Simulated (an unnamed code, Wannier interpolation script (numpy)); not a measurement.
# In: cost and accuracy of the Hall conductivities, part 2 of 2

Cheaper and tighter settings are run for In. Which results move, and what do they cost?

unnamed code; PBE, plane waves, spinors with spin–orbit coupling; Wannier interpolation.

So far. Step 8 (The state with spin–orbit coupling, the unnamed code): Against the run before, the free energy moves by -13 meV an atom.

**9. Overlaps and projections**

Level of this step: PBE plane-wave DFT on spinors with spin-orbit coupling, PAW potentials; Wannier functions (unnamed code).

The Wannier step is made anew for this run.

Trial orbitals: In 5s and In 5p (8 spinor functions). The windows are counted from the Fermi energy of the run before: outer to 15.9 eV above it, frozen to 1.4 eV.

input.yaml reads:

```yaml
crystal:
  lattice:
    - [-1.62547, 1.62547, 2.4737]
    - [1.62547, -1.62547, 2.4737]
    - [1.62547, 1.62547, -2.4737]
  atoms:
    - { symbol: In, position: [0.0, 0.0, 0.0] }
kpoints:
  mp_grid: { grid: [11, 11, 11] }
scf:
  occupations: { method: fermi_dirac, width: 0.05 }
  n_extra_bands: 7
  max_iter: 120
hamiltonian:
  xc: pbe
magnetization:
  noncollinear: true
  spin_orbit: true
checkpoint:
  read: ck
output:
  wannier:
    kmesh: [7, 7, 7]
    projections: [{ species: In, l: s, shell: 5 }, { species: In, l: p, shell: 5 }]
    seedname: w
    disentanglement: { window: [0.57, 26.23], frozen_window: [0.57, 11.66] }
```

Launch:

```sh
$ dft run input.yaml --threads 2 --pin off --max-ram 5120MiB --backend cpu --events-out ev --progress --plain --runs-dir out
```

Numbers of over 12 decimals in the logs are rounded to 6 here.

Log:

```text
[...]
Crystal: 1 atoms, lattice volume = 26.144 Å³
Basis set: ecut = 420 eV, 533 PW (Γ)
Bands: 20, of which v1, the nominal top of the filled ones, is band 13 counted from 1 (12 counted from 0)
Symmetry: 16 space group operations + 16 with time reversal
[...]
k-points: 126 of 1331
Projection manifold: j_resolved (fully-relativistic pseudo-atomic orbitals)
[...]
k-point 0: bands = [... 9 lower, -3.8799, 0.7222, 0.7222, 20.2294, 20.2294, 21.0942, 21.0942, 21.2255, ... 3 higher]
  k-point 1: bands = [... 9 lower, -3.8866, 0.9753, 0.9753, 19.1111, 19.1111, 19.7802, 19.7802, 20.0905, ... 3 higher]
  k-point 2: bands = [... 9 lower, -3.8798, 1.7424, 1.7424, 17.2228, 17.2228, 17.7979, 17.7979, 18.4325, ... 3 higher]
  k-point 125: bands = [... 9 lower, -3.6784, 7.4319, 7.4319, 7.7374, 7.7374, 13.6312, 13.6312, 15.1609, ... 3 higher]
[key lines of the parts left out:]
SCF converged after 3 iterations
Magnetization: |M| = 0.0000 μB,  M = (+0.0000, +0.0000, +0.0000) μB
Free energy (F): -5599.757107 eV
Fermi energy:    10.296399 eV
```

Elapsed: 17 s, on 2 threads of Arm Neoverse V1, shared host; peak memory 0.58 GiB.

The run warns that some states missed the solver's threshold; the test on the path below shows whether that reached the model.

The run wrote the overlaps, projections and energies for the next step.

**10. Sums over the zone**

The script again builds its own model from the overlaps and sums it.

berry.in reads:

```
seed = w
model = projections
fermi_energy = 10.29639
temperature = 300
threads = 2
electrons = 3
meshes = 35 35 35  84 84 84  119 119 119
reduce_mesh = true
outer_window = 0.57 25.53
frozen_window = 0.57 12.57
subspace_iterations = 15
spread_steps = 150
start = atomic
broadening = 0.1
bands_file = bands.tsv
path = 0 0 0  -0 0 0.5  0.25 0.25 0.25  0 0.5 -0  0 0 0  0.5 0.5 -0.5
check_window = 1.5
```

Launch:

```sh
$ python berry.py berry.in
```

Log:

```text
Wannier interpolation of Berry-phase quantities

 bands 28, functions 8, k-points 343 (7 7 7), neighbours 10
 states in the outer window: 10 to 16; frozen: 2 to 6
 subspace: Omega_I = 14.2032 A^2 after 15 iterations; least singular value of the projections 2.97e-01; spread descent 15 steps; share on the trial orbitals 0.9933
 total spread 21.6813 A^2
   n      centre (A)                     spread (A^2)
   1    0.0000    0.0000    0.0000     2.0263
   2    0.0000    0.0000    0.0000     2.0263
   3    0.0000    0.0000    0.0000     2.9933
   4    0.0000    0.0000    0.0000     2.9933
   5    0.0000    0.0000    0.0000     2.9105
   6    0.0000    0.0000    0.0000     2.9105
[...]
sums are averaged over 32 operations of the point group (16 with time reversal)
 Fermi level of the model for 3 electrons at 300 K: 10.2572 eV (-39 meV from the typed one)

 bands on the path within 1.5 eV of the Fermi level: miss against the run's own, r.m.s. 38.8 meV, largest 111 meV (164 levels)
 model ready after 4 s

 anomalous Hall conductivity at the Fermi level (S/cm)
   mesh            T = 0: yz          zx          xy    |  T: yz          zx          xy       seconds   points summed
   35   35   35          0.0         0.0         0.0  |         0.0         0.0         0.0       2.4     42875
   84   84   84          0.0         0.0         0.0  |         0.0         0.0         0.0       3.1     55909
  119  119  119          0.0         0.0         0.0  |         0.0         0.0         0.0       7.5    138915
 mesh 35 35 35: spin Hall z:xy x:yz y:zx     -54.0    -174.0    -169.1; orbital     805.5    2035.0     920.6; Nernst   0.000   0.000   0.000
 mesh 84 84 84: spin Hall z:xy x:yz y:zx     -61.6    -176.0    -171.5; orbital     790.4    2057.3     907.9; Nernst   0.000   0.000   0.000
 mesh 119 119 119: spin Hall z:xy x:yz y:zx     -61.3    -175.8    -171.2; orbital     790.6    2057.0     907.9; Nernst   0.000   0.000   0.000
 largest part removed by the averaging on the shifted mesh 35 35 35 (noise of model and mesh): ahc 0, shc 3, ohc 17

 at the Fermi level, T = 300 K: states below 3.000, density of states 0.406 /eV a cell
[...]
plasma energies xx yy zz (eV):   10.319   10.319   10.454
[...]
spin Hall conductivity ((hbar/e) S/cm); rows current, columns field
   x         0.0        0.0        0.0
             0.0        0.0     -175.8
             0.0      171.2        0.0
   y         0.0        0.0      175.8
             0.0        0.0        0.0
          -171.2        0.0        0.0
   z         0.0      -61.3        0.0
            61.3        0.0        0.0
             0.0        0.0        0.0
 orbital (atom-centred) Hall conductivity ((hbar/e) S/cm); rows current, columns field
   x         0.0        0.0        0.0
             0.0        0.0     2057.0
             0.0     -907.9        0.0
   y         0.0        0.0    -2057.0
             0.0        0.0        0.0
           907.9        0.0        0.0
   z         0.0      790.6        0.0
          -790.6        0.0        0.0
             0.0        0.0        0.0
[...]
done after 17 s
```

Wall time 17 s (2 threads); peak memory 0.25 GiB; 32 s of CPU time.

Counting electrons on the dense mesh moves the Fermi energy by -39 meV from the typed one; the mesh and smearing of the self-consistent run and the miss of the model all enter. All sums of the script use the moved value.

The model follows the run's bands within 1.5 eV of the Fermi energy to 39 meV r.m.s. and 111 meV at worst, inside the 50 and 400 meV that were set as limits.

On the meshes from coarse to fine the spin Hall component z:xy at 300 K reads -54, -62 and -61 (hbar/e) S/cm. The last step changes it by under 1 %.

**11. Trends**

```
                                run  spin Hall conductivity ((hbar/e) S/cm)  miss along the path near the Fermi energy, r.m.s. (eV)  core-minutes
   420 eV, SCF 9×9×9, Wannier 6×6×6                                    -124                                                  0.0238           1.2
420 eV, SCF 11×11×11, Wannier 7×7×7                                     -61                                                  0.0388           1.4
```

The runs together, line y:zx. Table of spin Hall conductivity, y:zx by shift of the Fermi energy, zero at the neutral filling; values in (hbar/e) S/cm:

```
shift of the Fermi energy (eV)  420 eV, SCF 9×9×9, Wannier 6×6×6  420 eV, SCF 11×11×11, Wannier 7×7×7
                          -1.4                             -19.8                                -38.5
                          -1.2                             -31.5                                -32.9
                          -1.0                             -71.9                                -60.6
                          -0.8                              -189                                 -134
                          -0.6                              -270                                 -240
                          -0.4                              -275                                 -264
                          -0.2                              -291                                 -246
                           0.0                              -239                                 -171
                           0.2                              -151                                 -112
                           0.4                              -105                                -78.6
                           0.6                             -83.9                                -63.1
                           0.8                             -73.3                                  -55
                           1.0                             -67.3                                -47.4
                           1.2                             -63.6                                -37.2
                           1.4                             -61.4                                -26.5
```

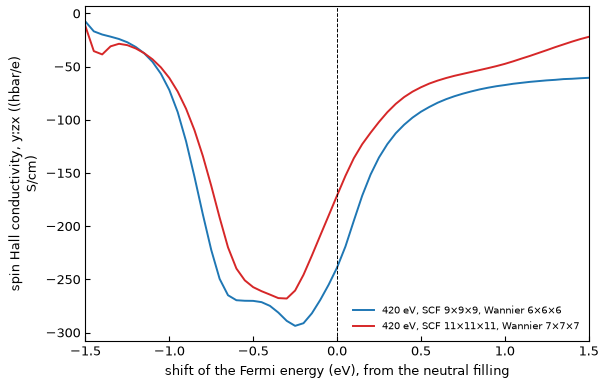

Spin Hall conductivity, y:zx against shift of the Fermi energy.

**12. Summary of results**

- spin Hall conductivity z:xy, 420 eV, SCF 9×9×9, Wannier 6×6×6: -124 (hbar/e) S/cm
- spin Hall conductivity z:xy, 420 eV, SCF 11×11×11, Wannier 7×7×7: -61 (hbar/e) S/cm

What this shows: Runs whose values don't stand are left out. From the first to the last of the runs compared the spin Hall conductivity goes from -124 to -61 (hbar/e) S/cm, at 1.2 times the cost; the last two still differ by 63, so even the tightest is not shown to be converged. Only the intrinsic part is computed; wherever there are carriers, scattering adds side-jump and skew parts of either sign.

[Logs and program files are shortened in this print: banners, set-up blocks, solver, clock and traceback lines can be left out without a mark of their own.]

[Logs are printed without paths, hosts, clocks, repeated set-up lines and the standing remarks that a program may print on its own settings, such as how far it seeks lower states.]

[Hosts, paths, dates, database ids (printed as entryN), source tags and the programs' standing remarks are cut or masked in the printed files.]

[Where a cell is said to come from a database of computed structures, the database is the Materials Project.]

[Lattice constants of own cells that a recipe calls measured were typed without a cited source.]
